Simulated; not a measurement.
# Atoms in MgH₂

MgH₂ in the tetragonal space group P4₂/mnm, a = 4.477 Å and c = 3.008 Å. The picture shows the structure after relaxing cell and atoms with PBEsol.

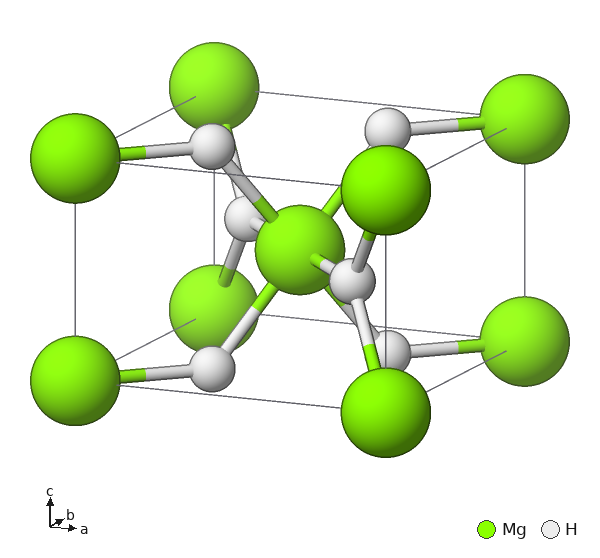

The picture shows more atoms than one cell owns: a corner is shared by eight cells, an edge by four and a face by two. That gives:

| element | place | drawn | share of each | atoms |
| --- | --- | --- | --- | --- |
| Mg | at a corner | 8 | 1/8 | 1 |
| Mg | inside | 1 | 1 | 1 |
| H | on a face | 4 | 1/2 | 2 |
| H | inside | 2 | 1 | 2 |

So the cell holds 2 Mg and 4 H, which is two formula units of MgH₂.

Its volume is 60.29 Å³ and the atoms in it weigh 52.64 u, so the density is 52.64 × 1.6605 / 60.29 = 1.45 g/cm³.

Run time: 2.4 s on 8 threads of Arm Neoverse N1, shared host (cell relaxation, PBEsol, MgH2, 6 atoms, k-mesh 6×6×9, cutoff 420 eV).
